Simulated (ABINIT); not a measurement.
MgO (P6_3mc), treated twice.

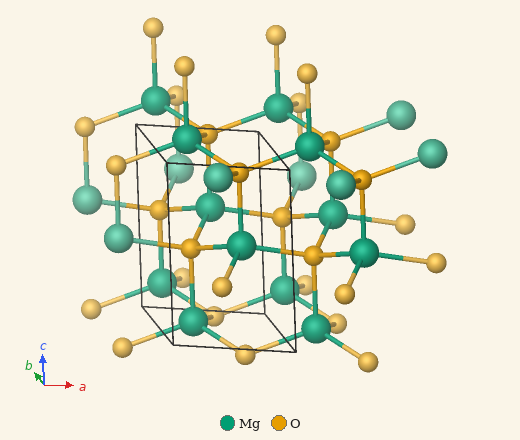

The structure (magnesium teal, oxygen orange). 2×2×1 cells are drawn. Some periodic images of atoms are drawn too.

It takes space group P6_3mc (No. 186, hexagonal). The conventional cell has a = 3.308 Å, b = 3.308 Å, c = 4.983 Å, α = 90.00°, β = 90.00°, γ = 120.00°. Nearest to Mg lie 4 O at 1.97 to 1.99 Å. O has 4 Mg at 1.97 to 1.99 Å nearest. Farther neighbours and most contacts between anions are not listed.

```xyz
4
Lattice="3.3078 0.0000 0.0000 -1.6539 2.8646 0.0000 0.0000 0.0000 4.9829" Properties=species:S:1:pos:R:3 pbc="T T T"
Mg    0.0000    1.9098    0.0108
Mg    1.6539    0.9549    2.5022
O     0.0000    1.9098    2.0053
O     1.6539    0.9549    4.4968
```

The cell and positions are those that the Materials Project relaxed with its own functionals (PBE, PBE+U or r2SCAN), kept fixed. This is not the form that MgO usually takes at ambient conditions.

The first (ABINIT, G0W0 on LDA, norm-conserving files, 3×3×2 mesh, 156 bands, screening to 225.9 eV, Godby-Needs plasmon pole) moved the gap on the mesh from 3.38 eV to 5.68 eV.

What gap does the second give (ABINIT, QSGW on LDA, norm-conserving files, 3×3×2 mesh, 156 bands, screening to 225.9 eV, Godby-Needs plasmon pole, carried to self-consistency)?

7.04 eV, that is +1.36 eV from the first. Updating levels and orbitals weakens the screening, and without vertex terms the gap overshoots.

The 3×3×2 mesh is coarse for this cell, which bears on the long-range parts of exchange and screening.

In the updated screening the q = 0 part is built from Kohn-Sham bands under a rigid shift, the other q from the quasiparticle levels.

Wall times in the study that this comes from, which may hold more runs than are used here (ABINIT, LDA, MgO, 4 atoms, cutoff 38 Ha), all on 4 MPI ranks of Arm Neoverse V1, shared host:

| run | k-mesh | bands | screening cutoff | frequencies | runs | wall time |
| --- | --- | --- | --- | --- | --- | --- |
| SCF | 6×6×4 | – | – | – | 1 | 18 s |
| states at fixed density | 3×3×2 | 164 | – | – | 1 | 64 s |
| screening | 3×3×2 | 156 | 8.3 Ha | plasmon pole | 1 | 27 s |
| G0W0 self-energy | 3×3×2 | 156 | 8.3 Ha | plasmon pole | 1 | 19 s |
| QSGW self-energy, one cycle | 3×3×2 | 156 | 8.3 Ha | plasmon pole | 8 | 3.9 to 4.2 min each |
| screening, one cycle | 3×3×2 | 156 | 8.3 Ha | plasmon pole | 14 | 8.7 to 26 s each |

Each time is that of one step. Some steps read the files of earlier runs, which need not all be listed here.

[Paths, hosts, dates, memory and timing lines, banners, echoed tables and standing remarks are left out of the program output.]

[Logs are printed without paths, hosts, clocks, repeated set-up lines and the standing remarks that a program may print on its own settings, such as how far it seeks lower states.]

[Runs of the session that timed out or met a known fault of the program may be left out.]

[Hosts, paths, dates, database ids (printed as entryN), source tags and the programs' standing remarks are cut or masked in the printed files.]

[G0W0 gaps are taken among the corrected bands and points alone; a level outside them can change the order at an edge.]

[Where the unnamed code stands beside ABINIT at settings called matched, ABINIT's density can come from a denser mesh and the files from another edition; pairs whose starting gaps differed by over 0.03 eV were left out, so agreement reads better than it is.]
